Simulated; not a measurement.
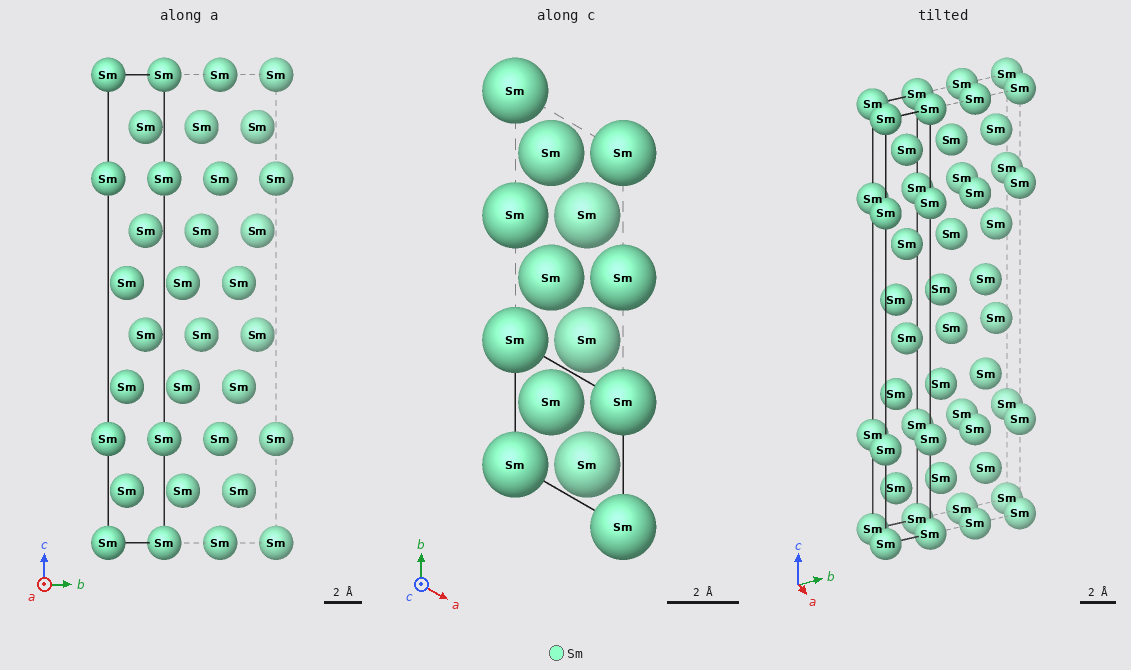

A spheres-only rendering, viewed along the a axis, along the c axis and slightly off an axis. The solid box is one conventional unit cell, and 1×3×1 cells are shown. Cell: a = 3.558 Å, b = 3.558 Å, c = 25.770 Å, α = 90.00°, β = 90.00°, γ = 120.00°.

The element is samarium. It is rhombohedral (trigonal R), space group R-3m (No. 166). The prototype is α-samarium (9R) type. The cell holds nine atoms. Sm is coordinated by twelve Sm at about 3.5 Å.

The starting point was a structure as deposited in the Crystallography Open Database. Earlier steps of the study may have refined or changed the cell and positions. It went into a calculation with the program.

The run behind this (3 atoms in its input) took 7.4 min of wall time on 4 threads (processor not recorded). The program was a development build.
